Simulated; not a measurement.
**KCl (Fm-3m): V_Cl, q = +1**

How does the lattice of KCl (Fm-3m) respond to V_Cl at charge +1, and which states lie at the filling edge? The model is a cell of 54 host atoms with 1 Cl taken out.

Method: plane-wave PAW DFT, PBEsol; relaxation and single points of a defect supercell at fixed charge in a uniform background.

### Step 1. Set-up

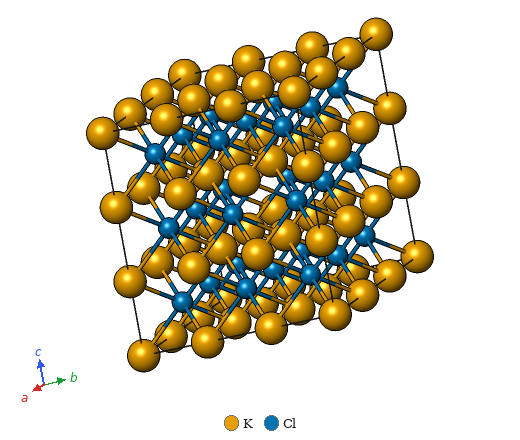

The cell as given, slightly off an axis (potassium orange, chlorine blue). Bonds to atoms that aren't drawn are left out. Some periodic images of atoms are drawn too.

The cell holds 53 atoms: 27 K and 26 Cl. Cell: a = 13.243 Å, b = 13.243 Å, c = 13.243 Å, α = 60.0°, β = 60.0°, γ = 60.0°. It derives from KCl (space group Fm-3m). Nearest the centre at fractional (0.500, 0.500, 0.500): K46 at 3.12 Å, K50 at 3.12 Å, K34 at 3.12 Å, K28 at 3.12 Å, K44 at 3.12 Å, K32 at 3.12 Å, Cl16 at 4.41 Å, Cl10 at 4.41 Å. The cell carries charge +1.

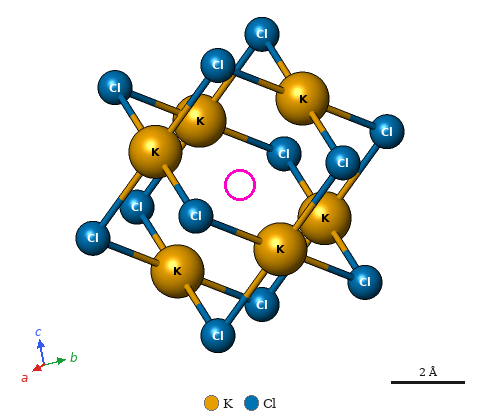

The atoms within 5 Å of the centre. A ring marks the centre wherever it is empty.

Coordinates:

```xyz
53
Lattice="0.0000 9.3644 9.3644 9.3644 0.0000 9.3644 9.3644 9.3644 0.0000" Properties=species:S:1:pos:R:3 pbc="T T T"
K     0.0000    0.0000    0.0000
Cl    3.1215    3.1215    3.1215
K     3.1215    3.1215    0.0000
Cl    6.2430    6.2430    3.1215
K     6.2430    6.2430    0.0000
Cl    9.3644    9.3644    3.1215
K     3.1215    0.0000    3.1215
Cl    6.2430    3.1215    6.2430
K     6.2430    3.1215    3.1215
Cl    9.3644    6.2430    6.2430
K     9.3644    6.2430    3.1215
Cl   12.4859    9.3644    6.2430
K     6.2430    0.0000    6.2430
Cl    9.3644    3.1215    9.3644
K     9.3644    3.1215    6.2430
Cl   12.4859    6.2430    9.3644
K    12.4859    6.2430    6.2430
Cl   15.6074    9.3644    9.3644
K     0.0000    3.1215    3.1215
Cl    3.1215    6.2430    6.2430
K     3.1215    6.2430    3.1215
Cl    6.2430    9.3644    6.2430
K     6.2430    9.3644    3.1215
Cl    9.3644   12.4859    6.2430
K     3.1215    3.1215    6.2430
Cl    6.2430    6.2430    9.3644
K     6.2430    6.2430    6.2430
K     9.3644    9.3644    6.2430
Cl   12.4859   12.4859    9.3644
K     6.2430    3.1215    9.3644
Cl    9.3644    6.2430   12.4859
K     9.3644    6.2430    9.3644
Cl   12.4859    9.3644   12.4859
K    12.4859    9.3644    9.3644
Cl   15.6074   12.4859   12.4859
K     0.0000    6.2430    6.2430
Cl    3.1215    9.3644    9.3644
K     3.1215    9.3644    6.2430
Cl    6.2430   12.4859    9.3644
K     6.2430   12.4859    6.2430
Cl    9.3644   15.6074    9.3644
K     3.1215    6.2430    9.3644
Cl    6.2430    9.3644   12.4859
K     6.2430    9.3644    9.3644
Cl    9.3644   12.4859   12.4859
K     9.3644   12.4859    9.3644
Cl   12.4859   15.6074   12.4859
K     6.2430    6.2430   12.4859
Cl    9.3644    9.3644   15.6074
K     9.3644    9.3644   12.4859
Cl   12.4859   12.4859   15.6074
K    12.4859   12.4859   12.4859
Cl   15.6074   15.6074   15.6074
```

The host's dielectric constants go in as inputs: 2.38 for the electrons alone, 5.25 with the ions, from a response run on this crystal (DFPT, PBEsol) at that run's own cell.

The cell's shortest repeat is 13.2 Å.

### Step 2. Geometry, PBEsol

Each atom starts 0.05 Å or so off its site in a random direction: a symmetric start keeps its symmetry, and would miss off-centre moves and Jahn–Teller distortions. Forces are taken at one point at (¼, ¼, ¼). The cell holds 1 electron fewer than the neutral one, with a uniform background that keeps it neutral on the whole.

Contents of qp1.relax/input.yaml:

```yaml
crystal:
  lattice:
    - [0.0, 3.12148172, 3.12148172]
    - [3.12148172, 0.0, 3.12148172]
    - [3.12148172, 3.12148172, 0.0]
  atoms:
    - { symbol: K, position: [0.0, 0.0, 0.0] }
    - { symbol: Cl, position: [0.5, 0.5, 0.5] }
  supercell: [3, 3, 3]
  defects: [{ vacancy: 27 }]
total_charge: 1
basis:
  ecutwfc: 420
  xc_grid: 2
hamiltonian:
  xc: pbesol
kpoints:
  mp_grid: { grid: [1, 1, 1], shift: [0.25, 0.25, 0.25] }
scf:
  occupations: { method: fixed }
  max_iter: 60
output:
  forces: true
  charged_corrections: { epsilon: 2.38, static_epsilon: 5.25 }
relax:
  f_tol: 0.02
  max_steps: 80
  random_displacement: { amplitude: 0.05, seed: 5288 }
checkpoint:
  write: "../qp1.relax.run"
  compress: false
  write_wavefunctions: true
  write_every: 100000
```

The run is started by

```bash
$ dft run input.yaml --threads 4 --pin off --max-ram 14131MiB --backend cpu --events-out ev --progress --plain --runs-dir out
```

Numbers of over 12 decimals in the logs are rounded to 6 here.

What it wrote:

```text
[... repeated set-up lines and file paths are left out, and long positions are rounded to six places ...]
Engine: dft, aarch64-unknown-linux-gnu
Pseudopotentials: kind: paw
Pseudopotential: K, paw, valence charge 9, recommended cutoff 420 eV (normal), K.paw
Pseudopotential: Cl, paw, valence charge 7, recommended cutoff 420 eV (normal), Cl.paw
Functional definition: PBEsol
  exchange = pbesol_x
  correlation = pbesol_c
Crystal: 53 atoms, lattice volume = 1642.389 Å³
Basis set: ecut = 420 eV, 32143 PW (Γ), exchange–correlation on 180×180×180 points (8 copies of the dense FFT grid, shifted against one another)
Bands: 265, of which v1, the nominal top of the filled ones, is band 212 counted from 1 (211 counted from 0)
Symmetry: 1 space group operations
k-points: 1
Non-local potential: K, projectors of the file, l = 0: 3, l = 1: 2, l = 2: 2
Non-local potential: Cl, projectors of the file, l = 0: 2, l = 1: 2, l = 2: 2
PAW form: soft (Blöchl's): semilocal exchange-correlation on the pseudo side does not see the compensation charge
PAW frozen core: K, regenerated for the run's functional, and the local potential with it (the file was generated under x = pbe(κ = 0.804, μ = 0.219515), c = pbe(β = 0.066725))
PAW frozen core: Cl, regenerated for the run's functional, and the local potential with it (the file was generated under x = pbe(κ = 0.804, μ = 0.219515), c = pbe(β = 0.066725))
PAW one-centre angular grid: K, 110 points (default); XC on 64 Gauss nodes
PAW one-centre angular grid: Cl, 110 points (default); XC on 64 Gauss nodes
Initial density: superposition of atomic densities (neutral atoms scaled as one to the charged cell's electrons: chi_scale 0, normalization atom), corrected by the library's trained network
Initial wavefunctions: pseudopotential atomic-orbital guess
Functional: x = pbesol(κ = 0.804, μ = 0.123457), c = pbesol(β = 0.046)
SCF iter   1: F=—  HF=-68619.450197 eV  |F-HF|=—  |Δ(HF+E_count)|=         —  Δρ=2.51e-3  dr2=2.12e-1  ethr=1.77e-3  ⟨swp⟩=6.0  Hψ=758  notcnv=0  defer=51
preconditioner: auto → Resta (q_TF=auto, 2.177 Å⁻¹)  ε∞=2.5  [insulator: Δε(μ)=3.702 eV  Ē_g=14.381 eV  n_scr=282 (ndim 8)  ℏωp=17.6 eV  f_vac=0.094  ε∞_Penn≈2.5]
SCF iter   2: F=—  HF=-68619.406295 eV  |F-HF|=—  |Δ(HF+E_count)|=   4.39e-2  Δρ=1.07e-3  dr2=4.53e-2  ethr=5.00e-5  ⟨swp⟩=4.0  Hψ=361  notcnv=0  defer=51
SCF iter   3: F=—  HF=-68619.408408 eV  |F-HF|=—  |Δ(HF+E_count)|=   2.11e-3  Δρ=3.62e-4  dr2=7.79e-3  ethr=1.07e-5  ⟨swp⟩=3.0  Hψ=380  notcnv=0  defer=51
SCF iter   4: F=—  HF=-68619.413395 eV  |F-HF|=—  |Δ(HF+E_count)|=   4.99e-3  Δρ=8.95e-5  dr2=3.25e-4  ethr=1.84e-6  ⟨swp⟩=4.0  Hψ=430  notcnv=0  defer=51
SCF iter   5: F=—  HF=-68619.414335 eV  |F-HF|=—  |Δ(HF+E_count)|=   9.40e-4  Δρ=3.42e-5  dr2=2.70e-5  ethr=7.65e-8  ⟨swp⟩=3.0  Hψ=433  notcnv=0  defer=51
SCF iter   6: F=-68619.414363 eV  HF=-68619.414361 eV  |F-HF|=2.15e-6  |Δ(HF+E_count)|=   2.61e-5  Δρ=7.89e-6  dr2=1.35e-6  ethr=2.36e-9  ⟨swp⟩=4.0  Hψ=809  notcnv=0
SCF 1 converged in 6 iterations: F = -68619.414363 eV  dr2 = 1.35e-6
  greatest PAW one-centre occupation: 0.987 electrons in one spin orbital (limit 2), on the K atom at site 6 (counted from 0), in its partial waves of l = 0
relax step   1: F+E_penalty+E_count = -68619.41436333 eV  Δ(F+E_penalty+E_count) = +0.000e0 eV  max|allowed force component| = 5.712e-1 eV/Å  Δτ_max = 0.0000 Å  (6 SCF iters, dr2 threshold 1.00e-5 eV, accepted)
[... the SCF cycles and remarks between the steps are left out from here to the last step ...]
relax step   2: F+E_penalty+E_count = -68619.98392798 eV  Δ(F+E_penalty+E_count) = -5.696e-1 eV  max|allowed force component| = 1.255e-1 eV/Å  Δτ_max = 0.1971 Å  (5 SCF iters, dr2 threshold 2.04e-5 eV, accepted)
relax step   3: F+E_penalty+E_count = -68620.03453006 eV  Δ(F+E_penalty+E_count) = -5.060e-2 eV  max|allowed force component| = 1.536e-2 eV/Å  Δτ_max = 0.0624 Å  (6 SCF iters, dr2 threshold 9.85e-7 eV, accepted)
iter 1 solved again at ethr=8.49e-11 eV; its pass at ethr=3.10e-3 eV (dr2=3.60e-7 eV) is discarded
SCF iter   1: F=—  HF=-68620.034516 eV  |F-HF|=—  |Δ(HF+E_count)|=         —  Δρ=3.83e-6  dr2=3.60e-7  ethr=8.49e-11  ⟨swp⟩=1.0  Hψ=736  notcnv=0  defer=51
SCF iter   2: F=-68620.034530 eV  HF=-68620.034530 eV  |F-HF|=5.18e-8  |Δ(HF+E_count)|=   1.39e-5  Δρ=1.54e-6  dr2=5.60e-8  ethr=2.36e-11  ⟨swp⟩=2.0  Hψ=858  notcnv=0
SCF 4 converged in 2 iterations: F = -68620.034530 eV  dr2 = 5.60e-8
relax step   4: F+E_penalty+E_count = -68620.03453020 eV  Δ(F+E_penalty+E_count) = -1.350e-7 eV  max|allowed force component| = 1.527e-2 eV/Å  Δτ_max = 0.0000 Å  (2 SCF iters, accepted)
NSCF: frozen V_eff on 1 k-points
the search or the solves at the SCF's close may have found levels that the self-consistency loop had missed (the run counts none). By its estimate they hold under 1e-12 electrons; where the run keeps them, the occupations were computed again with them
the band table was solved once a step of the walk had ended and its energy, with any forces and stress, was formed, with the checks that follow a solve (1282 applications of the Hamiltonian). They found nothing against the state; [...]
SCF converged after 2 iterations
Free energy (F): -68620.034530 eV
Harris-Foulkes:  -68620.034530 eV  (|F-HF|=5.18e-8)
Internal energy: -68620.034530 eV  (E = F + TS)
E sigma→0 (E₀):  -68620.034530 eV
Fermi energy:    0.861416 eV
--- Per-component energies (eV) ---
  E_band       = -3490.348302
  E_kinetic    = 11049.130636
  E_local      = -22730.165965  (includes V_loc(G=0)·N_el)
  E_nonlocal   = 1115.800343
  E_hartree    = 7692.300318
  E_xc         = -6368.130017
  E_vxc        = -7586.228690  (∫ρ·V_xc dr)
  E_paw        = -37255.946267  (= ΣΔE_a)
  E_vpaw       = -723.490273  (= ΣTr[D̂ρ^β])
  E_aug_tail   = 0.002336  (compensation charges beyond the density's cutoff)
  E_ewald      = -22127.978048
  E_core_change = 4.952134  (= ΣΔE_core)
  E_smearing   = -0.000000  (= −TS)
  E_closure    = 0.000000  (closes the sum)
  E_deformation_potential = 10.031105  (in the stress; not in F)
  Σ components = -68620.034530   (vs F -68620.034530, Δ=0.00e0)
--- Forces (eV/Å), atoms counted from 1 ---
  atom   1  K     -0.00654585    -0.00054766     0.00310708
  atom   2  Cl    -0.00562178     0.00289194    -0.00054981
  [... 9 atoms left out ...]
  atom  12  Cl    -0.00283249     0.00012297     0.00197332
  [... 3 atoms left out ...]
  atom  16  Cl    -0.00343627     0.00092448     0.00016277
  [... 11 atoms left out ...]
  atom  28  K      0.00324444     0.00024292     0.00712007
  atom  29  Cl    -0.00219732    -0.00115825     0.00100767
  [... 1 atom left out ...]
  atom  31  Cl     0.00043962     0.00337028     0.00165265
  atom  32  K      0.00340612     0.01527002     0.00563711
  [... 1 atom left out ...]
  atom  34  K     -0.00545665     0.00003477     0.00391476
  [... 9 atoms left out ...]
  atom  44  K      0.00582687     0.00113585    -0.00157232
  [... 1 atom left out ...]
  atom  46  K     -0.00215144    -0.00701439     0.00075426
  [... 3 atoms left out ...]
  atom  50  K      0.00565669     0.00558857    -0.01125389
  [... 3 atoms left out ...]
  max |Σ_I F_I| component: 4.55e-5 eV/Å
--- Charged-cell corrections in eV (Makov–Payne, q = +1.000 e, ε = 5.250) ---
  F (periodic)     = -68620.034530  (uncorrected; the corrections below are reported, never added to it)
  E_corr1          = +0.335720  (monopole, q²α_M/2εL)
  F Makov-Payne    = -68619.698811  (F + E_corr1; no measured alignment; for a localised charge, not one spread in a band: unchecked)
  no potential alignment in this run, which stands beside a crystal: run the host's input off dft write-host-input, and read the two finished runs by dft place-levels (neither reads a slab, a wire or a sheet, whose cell leaves a vacuum)
--- Band table (eV) ---
  k-point 0: bands = ["-26.3339", "-26.3328", "-26.3322", "-26.3292", [... 257 left out ...] "9.2857", "9.3720", "9.4000", "9.4006"]
--- Relaxed structure (4 steps of the walk, 4 accepted, 0 SCFs on fresh bases) ---
  F+E_penalty+E_count = -68620.03453020 eV   max|allowed force component| = 1.527e-2 eV/Å
  atoms:
    - { symbol: K, position: [-0.000364, 0.000871, 7.827137392067278e-5] }
    - { symbol: Cl, position: [0.165930, 0.167297, 0.166344] }
    [... 9 atoms left out ...]
    - { symbol: Cl, position: [0.172165, 0.500337, 0.827911] }
    [... 3 atoms left out ...]
    - { symbol: Cl, position: [0.172113, 0.828339, 0.500081] }
    [... 11 atoms left out ...]
    - { symbol: K, position: [0.321052, 0.321404, 0.678962] }
    - { symbol: Cl, position: [0.499731, 0.500544, 0.827933] }
    [... 1 atom left out ...]
    - { symbol: Cl, position: [0.499531, 0.828527, 0.171956] }
    - { symbol: K, position: [0.320504, 0.679754, 0.320772] }
    [... 1 atom left out ...]
    - { symbol: K, position: [0.320765, 0.679315, 0.679101] }
    [... 9 atoms left out ...]
    - { symbol: K, position: [0.679009, 0.321741, 0.321066] }
    [... 1 atom left out ...]
    - { symbol: K, position: [0.678675, 0.321703, 0.679124] }
    [... 3 atoms left out ...]
    - { symbol: K, position: [0.678775, 0.680067, 0.320055] }
    [... 3 atoms left out ...]
```

Wall time 75 s (4 threads of Arm Neoverse V1, shared host); peak memory 2.5 GiB.

Step by step:

```csv
step,energy less that of the first step (eV),largest force component (eV/Å)
1,0.0000,0.5712
2,-0.5696,0.1255
3,-0.6202,0.0154
4,-0.6202,0.0153
```

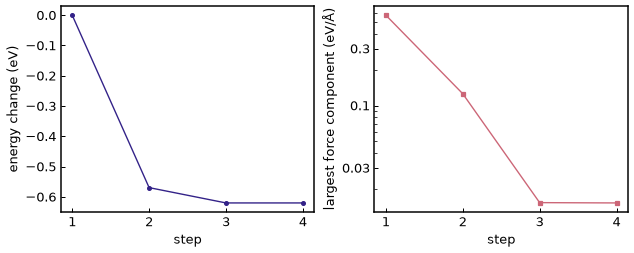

Energy and largest force along the relaxation.

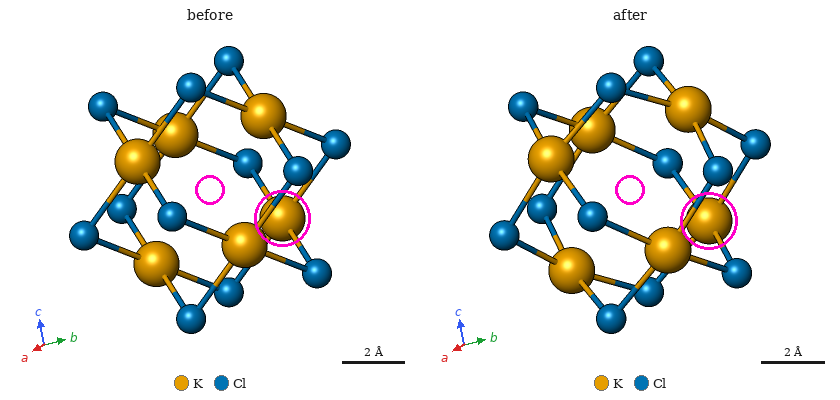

Before and after: the atoms that start within 5 Å of the centre. K32, which moves most, is ringed if it is among them. A ring with no atom in it marks the empty centre.

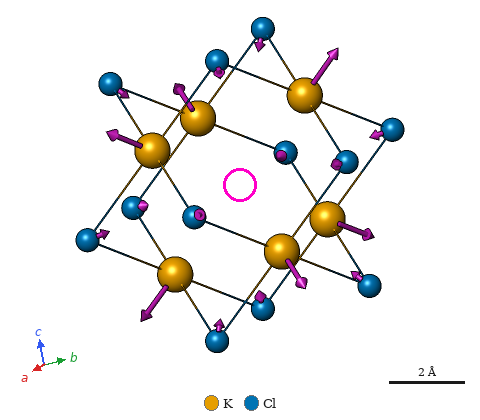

Displacements in the relaxation from the typed sites near the centre, exaggerated, the mean shift taken out; the longest in the cell stands for 0.24 Å. A ring marks the centre wherever it is empty.

The atoms that moved most (Å, from the sites as typed, ahead of the random displacement, the mean shift of all atoms taken out):

```csv
atom,dx,dy,dz,length
K32,-0.001,-0.236,-0.003,0.236
K50,-0.005,-0.009,0.234,0.234
K28,-0.002,0.002,-0.232,0.232
K46,0.002,0.231,-0.001,0.231
K44,-0.229,0.002,0.002,0.229
K34,0.229,0.000,-0.004,0.229
Cl45,-0.001,-0.062,-0.054,0.083
Cl33,-0.056,-0.003,-0.056,0.079
```

The largest force component ends at 0.0153 eV/Å, within the tolerance of 0.02 eV/Å. The energy fell by 0.62 eV, counted from the randomly displaced start.

Neighbours of the ideal centre at the end:

```csv
atom,distance (Å)
K44,3.345
K28,3.348
K46,3.351
K34,3.356
K32,3.359
K50,3.360
Cl22,4.333
Cl26,4.334
Cl10,4.334
Cl45,4.334
Cl39,4.337
Cl24,4.340
Cl12,4.342
Cl33,4.343
Cl43,4.343
Cl29,4.345
```

[end of part 1 of 2]

[Logs are printed without paths, hosts, clocks, repeated set-up lines and the standing remarks that a program may print on its own settings, such as how far it seeks lower states.]

[Hosts, paths, dates, database ids (printed as entryN), source tags and the programs' standing remarks are cut or masked in the printed files.]

[A defect's name tells the site on which it was built; relaxed atoms can leave that site.]

[For some hosts the program warned that the k-mesh of the response run may be too coarse for force constants and the static dielectric constant; such warnings are not shown here.]
